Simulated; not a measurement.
# A series of single points on TiAl₂

System: TiAl₂ (Cmmm, 6 atoms in the cell).
Method: DFT PBE, scalar-relativistic, plane waves, PAW, PAW set soft_1, no spin polarisation.

The 6 runs differ only in the geometry, by an even scaling of the cell at fixed fractional positions. The structure derives from an entry of the Crystallography Open Database.

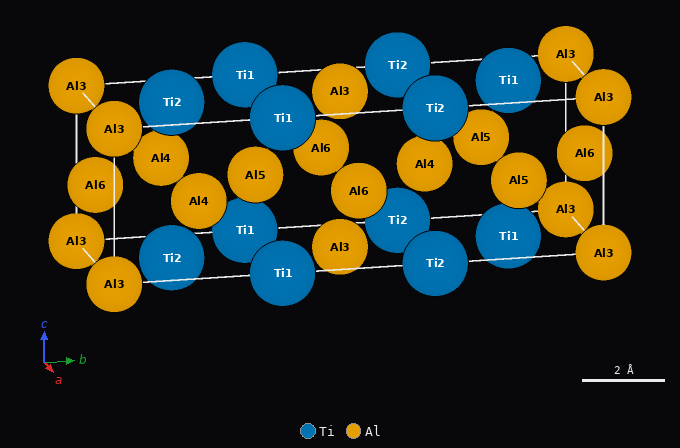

Figure 1. The structure of run 4 (spheres-only view of the cell 2 times as large as that of the calculation, set on its symmetry axes, seen slightly off an axis; atoms are numbered from 1 in the order of the input). An atom can appear more than once, as a periodic image.

### Input of run 4
```yaml
crystal:
  lattice:
    - [2.0102302382, -6.209011794, 0.0]
    - [2.0102302382, 6.209011794, 0.0]
    - [0.0, 0.0, 3.9884491022]
  atoms:
    - { symbol: Ti, position: [0.6560238671, 0.3439761329, 0.0] }
    - { symbol: Ti, position: [0.3439761329, 0.6560238671, 0.0] }
    - { symbol: Al, position: [0.0, 0.0, 0.0] }
    - { symbol: Al, position: [0.8270925779, 0.1729074221, 0.5] }
    - { symbol: Al, position: [0.1729074221, 0.8270925779, 0.5] }
    - { symbol: Al, position: [0.5, 0.5, 0.5] }
basis:
  ecutwfc: 520.0
kpoints:
  mp_grid: { grid: [12, 12, 12] }
hamiltonian:
  xc: pbe
  pseudopotentials: { kind: paw, paw: { folder: soft_1 } }
scf:
  occupations: { method: gaussian, width: 0.15 }
output:
  forces: true
  stress: true
  eigenvalues: true
```

Command:
```bash
dft run input.yaml --threads 4 --pin off --max-ram 8192MiB --backend cpu --events-out ev --progress --plain --runs-dir out
```

Run 5 differs from it as follows:
```diff
-    - [2.0102302382, -6.209011794, 0.0]
-    - [2.0102302382, 6.209011794, 0.0]
-    - [0.0, 0.0, 3.9884491022]
+    - [2.0356698051, -6.287587157, 0.0]
+    - [2.0356698051, 6.287587157, 0.0]
+    - [0.0, 0.0, 4.0389231303]
```

### Results, with one run withheld

| run | volume per atom (Å³) | free energy per atom, from the lowest run given (meV) | pressure (GPa) |
| --- | --- | --- | --- |
| 1 | 14.041 | 88.36 | 17.99 |
| 2 | 14.679 | 31.65 | 10.74 |
| 3 | 15.318 | 1.02 | 4.82 |
| 4 | 16.594 | 0.00 | −3.97 |
| 5 | 17.232 | ? | ? |
| 6 | 17.871 | 56.62 | −9.83 |

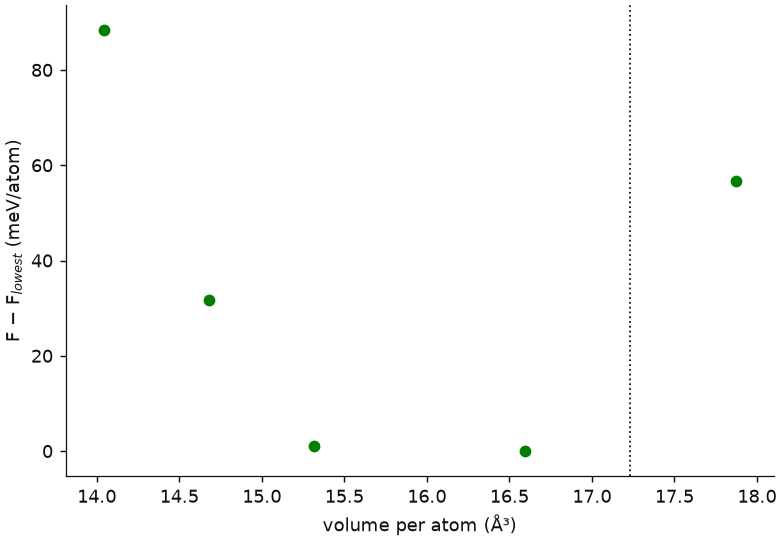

Figure 2. Free energy per atom of the runs given; the dotted line marks run 5.

Fit the runs given and predict run 5.

A cubic polynomial in V^(−2/3) (the Birch–Murnaghan form), fitted to the 5 runs given, misses them by at most 0.01 meV per atom. With x = V^(−2/3) − 0.16015 Å⁻², it reads F = −5.4704 + 2311.6 x + 4.908e+05 x² + 29432 x³ (meV per atom). At run 5 it gives 22.44 meV per atom, and the run itself gives 22.47. The slope of the fit gives a pressure −dF/dV of −7.20 GPa there, and the run prints −7.20 GPa. The fit has its minimum at 15.954 Å³ per atom, where V d²F/dV² gives 109 GPa. Cell shape and fractional positions are held, so this is the stiffness under even scaling; the relaxed bulk modulus wasn't computed.

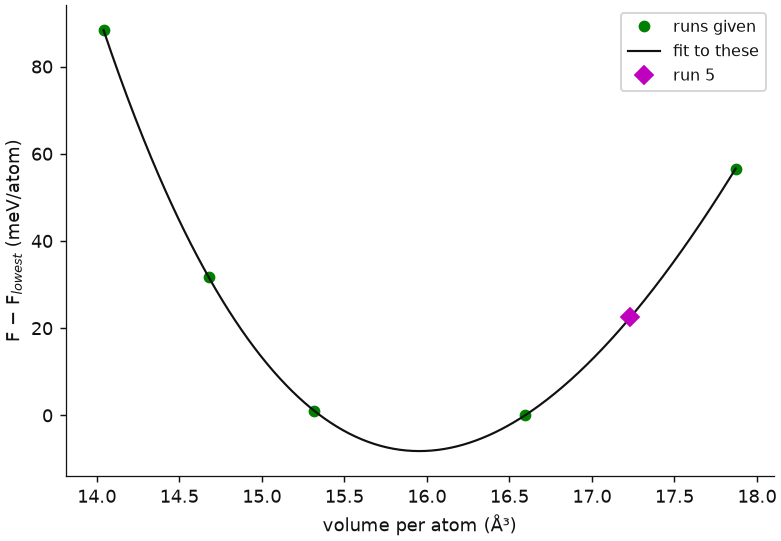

Figure 3. The fit and the withheld run.

### Output, shortened to warnings, some set-up lines, iterations and results (run 5)
```
Basis set: ecut = 520 eV, 2795 PW (Γ), exchange–correlation on 100×100×64 points (8 copies of the dense FFT grid, shifted against one another)
Symmetry: 8 space group operations
k-points: 301 of 1728
Initial density: superposition of atomic densities (chi_scale 0.1, normalization cell, long waves kept (reshape's long-wave potential 0.00 eV rms))
[...]
SCF iter   1: F=—  HF=-7152.213635 eV  |F-HF|=—  |Δ(HF+E_count)|=         —  Δρ=3.23e-2  dr2=1.37e0  ethr=3.10e-3  ⟨swp⟩=5.9  Hψ=32156  notcnv=0
SCF iter   2: F=—  HF=-7151.948758 eV  |F-HF|=—  |Δ(HF+E_count)|=   2.65e-1  Δρ=1.88e-2  dr2=5.92e-1  ethr=3.10e-3  ⟨swp⟩=2.0  Hψ=11055  notcnv=0  defer=210
SCF iter   3: F=—  HF=-7151.739749 eV  |F-HF|=—  |Δ(HF+E_count)|=   2.09e-1  Δρ=3.68e-3  dr2=2.07e-2  ethr=1.64e-3  ⟨swp⟩=2.2  Hψ=11112  notcnv=0  defer=212
SCF iter   4: F=—  HF=-7151.731795 eV  |F-HF|=—  |Δ(HF+E_count)|=   7.95e-3  Δρ=8.15e-4  dr2=4.48e-4  ethr=5.76e-5  ⟨swp⟩=2.1  Hψ=10936  notcnv=0  defer=211
SCF iter   5: F=—  HF=-7151.731771 eV  |F-HF|=—  |Δ(HF+E_count)|=   2.40e-5  Δρ=2.14e-4  dr2=6.39e-5  ethr=1.24e-6  ⟨swp⟩=2.1  Hψ=10220  notcnv=0  defer=211
SCF iter   6: F=—  HF=-7151.731811 eV  |F-HF|=—  |Δ(HF+E_count)|=   4.03e-5  Δρ=4.00e-5  dr2=1.58e-6  ethr=1.78e-7  ⟨swp⟩=2.1  Hψ=9184  notcnv=0  defer=210
SCF iter   7: F=—  HF=-7151.731811 eV  |F-HF|=—  |Δ(HF+E_count)|=   9.91e-8  Δρ=1.28e-5  dr2=1.97e-7  ethr=4.38e-9  ⟨swp⟩=2.6  Hψ=10183  notcnv=0  defer=210
SCF iter   8: F=-7151.731811 eV  HF=-7151.731811 eV  |F-HF|=3.44e-9  |Δ(HF+E_count)|=   2.53e-8  Δρ=2.20e-6  dr2=4.88e-9  ethr=2.78e-10  ⟨swp⟩=7.8  Hψ=27192  notcnv=0
SCF 1 converged in 8 iterations: F = -7151.731811 eV  dr2 = 4.88e-9
SCF converged after 8 iterations
Free energy (F): -7151.731811 eV
Harris-Foulkes:  -7151.731811 eV  (|F-HF|=3.44e-9)
Internal energy: -7151.698019 eV  (E = F + TS)
E sigma→0 (E₀):  -7151.714915 eV
Entropy (-TS):   -0.033792 eV (-5.632 meV/atom)
Fermi energy:    9.321729 eV
--- Per-component energies (eV) ---
  E_band       = -355.529120
  E_kinetic    = 646.807105
  E_local      = -2529.996048  (includes V_loc(G=0)·N_el)
  E_nonlocal   = 161.991176
  E_hartree    = 1065.744558
  E_xc         = -381.303786
  E_vxc        = -405.275081  (∫ρ·V_xc dr)
  E_paw        = -3961.776764  (= ΣΔE_a)
  E_vpaw       = -360.548495  (= ΣTr[D̂ρ^β])
  E_aug_tail   = -0.000053  (compensation charges beyond the density's cutoff)
  E_ewald      = -2153.164207
  E_smearing   = -0.033792  (= −TS)
  E_closure    = -0.000000  (closes the sum)
  Σ components = -7151.731811   (vs F -7151.731811, Δ=0.00e0)
--- Forces (eV/Å), atoms counted from 1 ---
  atom   1  Ti     0.00000000     0.11589139     0.00000000
  atom   2  Ti     0.00000000    -0.11589139     0.00000000
  atom   3  Al     0.00000000     0.00000000     0.00000000
  atom   4  Al     0.00000000     0.09271138     0.00000000
  atom   5  Al     0.00000000    -0.09271138     0.00000000
  atom   6  Al     0.00000000     0.00000000     0.00000000
  max |Σ_I F_I| component: 1.39e-17 eV/Å
--- Stress (GPa, compression-positive) ---
       -8.155820       0.000000       0.000000
        0.000000      -8.265978       0.000000
        0.000000       0.000000      -5.183074
  P = ⅓ Tr σ = -7.2016 GPa (-72.016 kbar)
```

Time and hardware: 6 timed runs behind this (PBE single point; inputs of 6 atoms) needed 12 to 17 s of wall time each (median 14 s), on 4 threads of Intel Xeon Platinum 8488C (Sapphire Rapids). The hosts were shared with other jobs. The program was a development build.
